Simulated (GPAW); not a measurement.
# Electron bands of Na₂S

Na₂S in the cubic space group Fm3̄m, a = 6.547 Å. These bands were taken from a PBE calculation by GPAW (a plane-wave cutoff of 450 eV). Dots are the computed points. Zero is the top of the valence band.

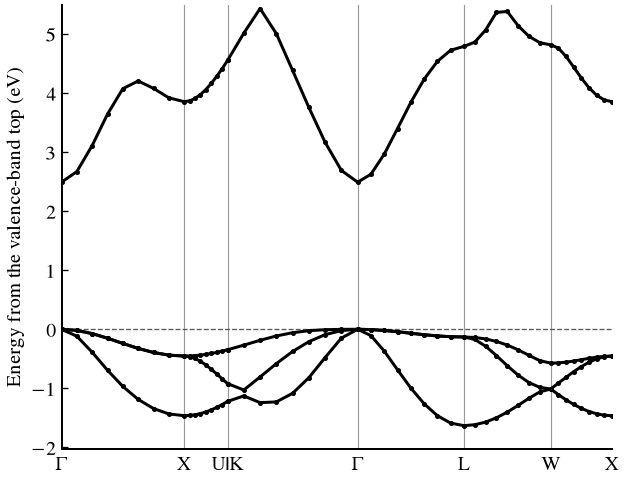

**Where on the path does the valence band peak?** At Γ.

**Where does the lowest empty state lie?** At Γ.

**Is the gap on this path direct, and how large is it?** Direct, 2.49 eV.

Gaps from PBE tend to fall short of measured ones, often by a third or more.

Measured cost of this study's runs, whether or not they are used above (GPAW, PBE, Na2S, 3 atoms, cutoff 450 eV), all on 4 MPI ranks of Arm Neoverse V1, shared host:

| run | k-mesh | wall time |
| --- | --- | --- |
| SCF | 6×6×6 | 7.6 s |
| bands | – | 12 s |

Each time is that of one step. Some steps read the files of earlier runs, which need not all be listed here.
